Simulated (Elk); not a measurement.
# Optical spectrum of BaS, level by level

How far do the settings move the optical read-outs of BaS?

Calculated with Elk 11.2.3 (patched build); DFT, PBE, all-electron APW+lo, Dirac cores, scalar-relativistic bands, independent-particle optical response without local fields.

## 1. The structure

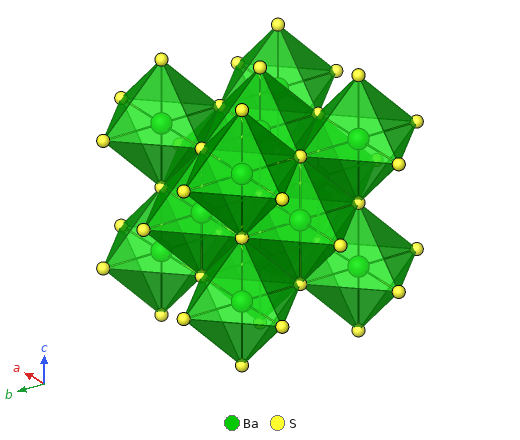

Start, viewed from a free direction; barium green, sulfur yellow. This picture shows the conventional cell, with its axes. Some periodic images of atoms are drawn too.

## 2. Ground state

The self-consistent density comes first; it also tells whether there is a gap, which decides the occupations and the need for a Drude term.

This step: DFT, PBE, all-electron APW+lo, Dirac cores, scalar-relativistic bands, ground state (Elk 11.2.3 (patched build)).

elk.in

```
tasks
  0
  120

xctype
  20

nempty
  14

lorbcnd
  .true.

rgkmax
  7.0

swidth
  0.0018375

maxscl
  100

epsengy
  1e-05

sppath
  './'

avec
  0.000000000000 6.035312810524 6.035312810524
  6.035312810524 0.000000000000 6.035312810524
  6.035312810524 6.035312810524 0.000000000000

atoms
  2
  'Ba.in'
  1
  0.000000000000 0.000000000000 0.000000000000   0.000 0.000 0.000
  'S.in'
  1
  0.500000000000 0.500000000000 0.500000000000   0.000 0.000 0.000

ngridk
  9 9 9
```

Started as:

```sh
> OMP_NUM_THREADS=4 elk
```

Numbers of over 12 decimals in the logs are rounded to 6 here.

Log:

```text
┌─────────────────────────┐
│ Elk code version 11.2.3 │
└─────────────────────────┘

All units are atomic (Hartree, Bohr, etc.)

┌─────────────────────────────────────────────────┐
│ Ground-state run starting from atomic densities │
└─────────────────────────────────────────────────┘

Lattice vectors :
   0.000000000       6.035312811       6.035312811
   6.035312811       0.000000000       6.035312811
   6.035312811       6.035312811       0.000000000

Reciprocal lattice vectors :
 -0.5205351822      0.5205351822      0.5205351822
[...]
Charges :
 core                        :    46.00000000
 valence                     :    26.00000000
 interstitial                :    3.788231924
 muffin-tins (core leakage)
  species : 1 (Ba)
   atom 1                    :    53.68282429     (  0.5055387668E-05)
  species : 2 (S)
   atom 1                    :    14.52894378     (  0.7010366854E-04)
 total in muffin-tins        :    68.21176808
 total calculated charge     :    71.99998641
 total charge                :    72.00000000
 error                       :   0.1358568204E-04

┌──────────────────────────────┐
│ Self-consistent loop stopped │
└──────────────────────────────┘

Wrote STATE.OUT
[key lines of the parts left out:]
total energy                :     -8538.7213248093
```

Wall time 9.2 s (4 threads of Arm Neoverse V2, shared host); peak memory 0.12 GiB; 25 s of CPU time.

Read-outs, printed or worked out from the files:

```
total energy           : -8539 Ha
Fermi energy           : 4.902 eV
DOS at the Fermi level : 2.01e-9 states/eV/cell
gap on the k-mesh      : 2.258 eV
direct gap on the mesh : 2.364 eV
```

There is a gap, 2.26 eV on this mesh (points off the mesh can give less), so no carriers' term is needed.

## 3. Independent particles

The spectrum is a sum over vertical transitions between filled and empty bands at the fixed density, so many empty bands are needed.

This step: DFT, PBE, all-electron APW+lo, Dirac cores, scalar-relativistic bands, independent-particle optical response without local fields (Elk 11.2.3 (patched build)).

Changes to elk.in since step 2:

```diff
@@ -1,4 +1,6 @@
 tasks
-  0
-  120
+  121
+
+optcomp
+  1 1
 
@@ -17,9 +19,7 @@
 swidth
-  0.0018375
+  0.0055124
 
-maxscl
-  100
-
-epsengy
-  1e-05
+wplot
+  400 100 0
+  0.0 0.80849
```

Started as:

```sh
> OMP_NUM_THREADS=4 elk
```

Log:

```text
┌─────────────────────────────────┐
│ Elk code version 11.2.3 started │
└─────────────────────────────────┘

Info(readinput): the functional depends on the density's gradient
 muffin-tin radial points multiplied by    2.00000
 (not where nrmtscf is given)

┌────────────────────┐
│ Current task : 121 │
└────────────────────┘

Info(dielectric):
 dielectric tensor written to EPSILON_ij.OUT
 optical conductivity written to SIGMA_ij.OUT
 for components
  i = 1, j = 1

┌──────────────────┐
│ Elk code stopped │
└──────────────────┘
```

Elapsed: 1.3 s, on 4 threads; peak memory 0.04 GiB.

Numbers from this step:

- electronic dielectric constant ε∞, mean over x, y and z (by symmetry where fewer were run): 5.109
- main peak of Im epsilon, first axis: 6.107 eV

Values under the direct gap are tails of Lorentzian lines. Im ε, E ∥ x against photon energy; read off at these points:

```csv
photon energy (eV),"Im ε, E ∥ x"
0.0,0
2.0,0.239
4.0,3.02
6.0,6.95
6.8,7.16
8.0,3.38
10.0,1.53
12.0,0.533
14.0,1.43
16.0,1.82
17.5,2.88
18.0,2.09
20.0,0.894
```

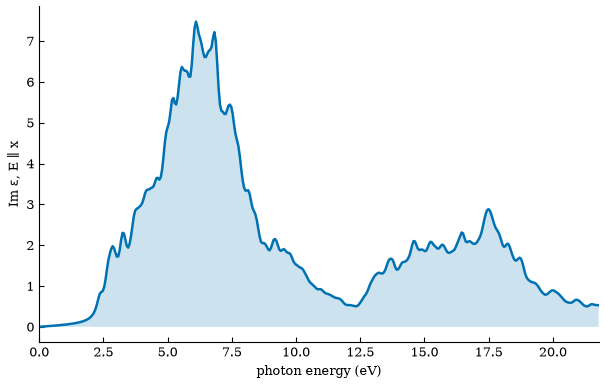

Im ε, E ∥ x against photon energy.

The most distinct maxima of the Im ε, E ∥ x lie at 6.11 and 17.49 eV, the highest at 6.11 eV. 

## 4. RPA with local fields

The induced potential is part of this response.

This step: DFT, PBE, all-electron APW+lo, Dirac cores, scalar-relativistic bands, RPA, optical limit (Elk 11.2.3 (patched build)).

Changes to elk.in since step 3:

```diff
@@ -1,3 +1,9 @@
 tasks
-  121
+  320
+
+fxctype
+  1
+
+gmaxrf
+  2.2
```

Started as:

```sh
> OMP_NUM_THREADS=4 elk
```

Log:

```text
┌─────────────────────────────────┐
│ Elk code version 11.2.3 started │
└─────────────────────────────────┘

Info(readinput): the functional depends on the density's gradient
 muffin-tin radial points multiplied by    2.00000
 (not where nrmtscf is given)

┌────────────────────┐
│ Current task : 320 │
└────────────────────┘

Info(tddftlr):
 Dielectric tensor written to EPSILON_TDDFT_ij.OUT
 Inverse written to EPSINV_TDDFT_ij.OUT
 Macroscopic part written to EPSM_TDDFT_ij.OUT
 for components
  i = 1, j = 1

 Faraday angle parameters Δδ and Δβ written to FARADAY.OUT
 MOKE Kerr angle written to KERR_TDDFT.OUT
 Magnetic linear dichroism (MLD) spectrum written to MLD.OUT

 Note that the q-vector is zero and therefore the head of the
 tensor is a 3 × 3 matrix and the wings are 3 × ngrf matrices

┌──────────────────┐
│ Elk code stopped │
└──────────────────┘
```

It took 4.3 min on 4 threads; peak memory 0.17 GiB.

Numbers from this step:

- electronic dielectric constant ε∞, mean over x, y and z (by symmetry where fewer were run): 4.347
- main peak of Im epsilon, first axis: 6.857 eV

The runs together. Table of Im ε by photon energy; read off at these points:

```csv
photon energy (eV),base run,RPA with local fields
0.0,0,-
2.0,0.239,0.179
4.0,3.02,2.26
6.0,6.95,5.23
6.8,7.16,6.23
6.9,6.76,6.26
8.0,3.38,3.19
10.0,1.53,1.50
12.0,0.533,0.747
14.0,1.43,0.853
16.0,1.82,1.08
17.5,2.88,1.15
18.0,2.09,0.987
20.0,0.894,0.929
```

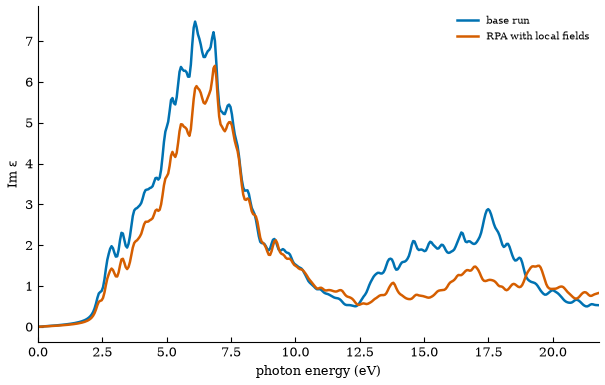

Im ε, plotted against photon energy.

ε∞ goes from 5.11 to 4.35 and the main peak, at 6.11 eV before, now lies at 6.86 eV (another peak of like height takes the lead), at 26 times the base run's time with the bands' step included (this step alone took 4.3 min, against 1.3 s).

## 5. ALDA kernel

ALDA on top of RPA lets exchange and correlation respond too.

This step: DFT, PBE, all-electron APW+lo, Dirac cores, scalar-relativistic bands, linear-response TDDFT with the ALDA kernel, optical limit (Elk 11.2.3 (patched build)).

Changes to elk.in since step 4:

```diff
@@ -4,3 +4,3 @@
 fxctype
-  1
+  3
```

Started as:

```sh
> OMP_NUM_THREADS=4 elk
```

Log:

```text
┌─────────────────────────────────┐
│ Elk code version 11.2.3 started │
└─────────────────────────────────┘

Info(readinput): the functional depends on the density's gradient
 muffin-tin radial points multiplied by    2.00000
 (not where nrmtscf is given)

┌────────────────────┐
│ Current task : 320 │
└────────────────────┘

Info(tddftlr):
 Dielectric tensor written to EPSILON_TDDFT_ij.OUT
 Inverse written to EPSINV_TDDFT_ij.OUT
 Macroscopic part written to EPSM_TDDFT_ij.OUT
 for components
  i = 1, j = 1

 Faraday angle parameters Δδ and Δβ written to FARADAY.OUT
 MOKE Kerr angle written to KERR_TDDFT.OUT
 Magnetic linear dichroism (MLD) spectrum written to MLD.OUT

 Note that the q-vector is zero and therefore the head of the
 tensor is a 3 × 3 matrix and the wings are 3 × ngrf matrices

┌──────────────────┐
│ Elk code stopped │
└──────────────────┘
```

It took 4.4 min on 4 threads; peak memory 0.16 GiB; 15 min of CPU time.

Read-outs, printed or worked out from the files:

```
electronic dielectric constant ε∞, mean over x, y and z (by symmetry where fewer were run) : 4.627
main peak of Im epsilon, first axis                                                        : 6.110 eV
```

The runs together. Im ε against photon energy; read off at these points:

```csv
photon energy (eV),RPA with local fields,ALDA kernel
1.0,0.0404,0.0459
2.0,0.179,0.203
3.0,1.27,1.46
4.0,2.26,2.67
5.0,3.68,4.37
6.0,5.23,6.31
6.9,6.26,6.12
7.0,5.47,5.19
8.0,3.19,3.03
9.0,1.76,1.68
10.0,1.50,1.46
11.0,0.958,0.923
12.0,0.747,0.632
13.0,0.638,0.654
14.0,0.853,0.882
15.0,0.745,0.936
16.0,1.08,1.40
17.0,1.47,1.46
18.0,0.987,1.06
19.0,1.31,1.54
19.5,1.47,1.40
20.0,0.929,0.962
21.0,0.721,0.814
```

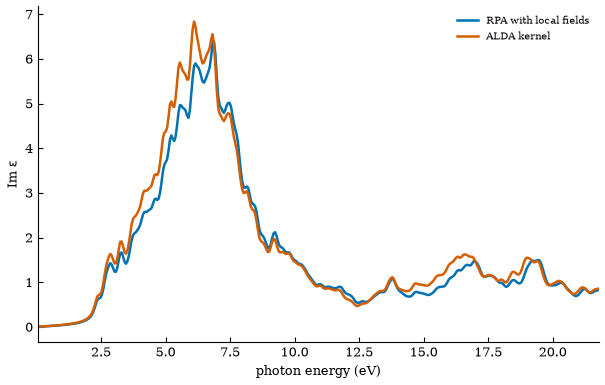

Im ε, plotted against photon energy.

Against “RPA with local fields”: ε∞ goes from 4.35 to 4.63 and the main peak, at 6.86 eV before, now lies at 6.11 eV (another peak of like height takes the lead), at about the same cost with the bands' step included (this step alone took 4.4 min, against 4.3 min).

## 6. The ladder

Times include the step that made the bands; memory is that of the last step alone.

Times are for 4 threads of Arm Neoverse V2, shared host. The series side by side:

```csv
no.,run,"electronic dielectric constant ε∞, mean over x, y and z (by symmetry where fewer were run)","main peak of Im epsilon, first axis (eV)",time,memory (GiB)
1,independent particles,5.109,6.107,10 s,0.04
2,RPA with local fields,4.347,6.857,4.5 min,0.17
3,ALDA kernel,4.627,6.110,4.5 min,0.16
```

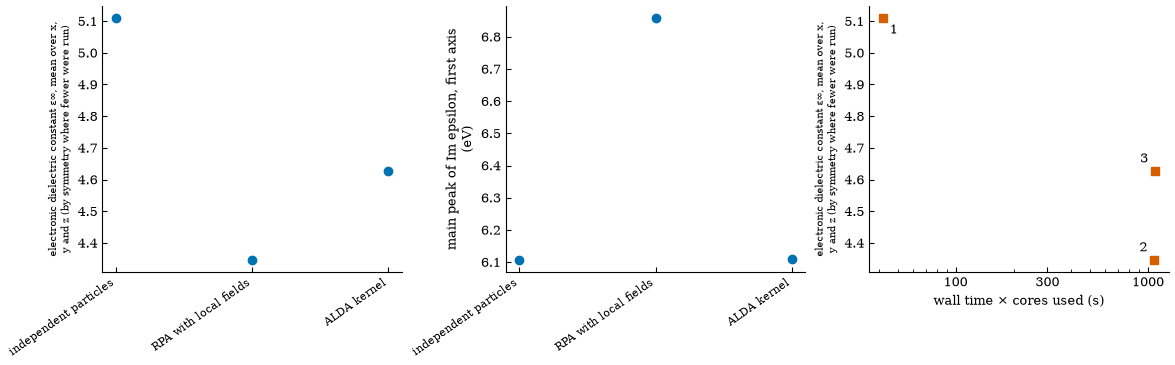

The series as plots; the last panel sets the first result against cost, with the runs numbered as in the table.

## 7. Summary of results

- electronic dielectric constant ε∞, mean over x, y and z (by symmetry where fewer were run) (independent particles): 5.11
- main peak of Im epsilon, first axis: 6.11 eV

In words: ε∞ moves most in “RPA with local fields” (-15 %) and “ALDA kernel, local fields included” (-9 %). On the mesh the gap is 2.26 eV and the least direct gap 2.36 eV, so on this mesh the band edges lie at different points. Across the runs of step 6 the electronic dielectric constant ε∞, mean over x, y and z (by symmetry where fewer were run) runs from 4.35 (RPA with local fields) to 5.11 (independent particles), while the wall time spans a factor of 26. In the base spectrum excitons and phonon-assisted transitions are missing, and so are local fields; PBE gaps are as a rule too small, which pulls the onset down and ε∞ up. Spin-orbit coupling is left out although heavy atoms are present. The sum runs over mesh points, so small or evenly spaced maxima can still be ripples of the mesh. The curves end at 22 eV, about where the summed bands run out.

[Machine, clock and banner lines and Python warnings are left out of the logs.]

[Logs are printed without paths, hosts, clocks, repeated set-up lines and the standing remarks that a program may print on its own settings, such as how far it seeks lower states.]

[Hosts, paths, dates, database ids (printed as entryN), source tags and the programs' standing remarks are cut or masked in the printed files.]
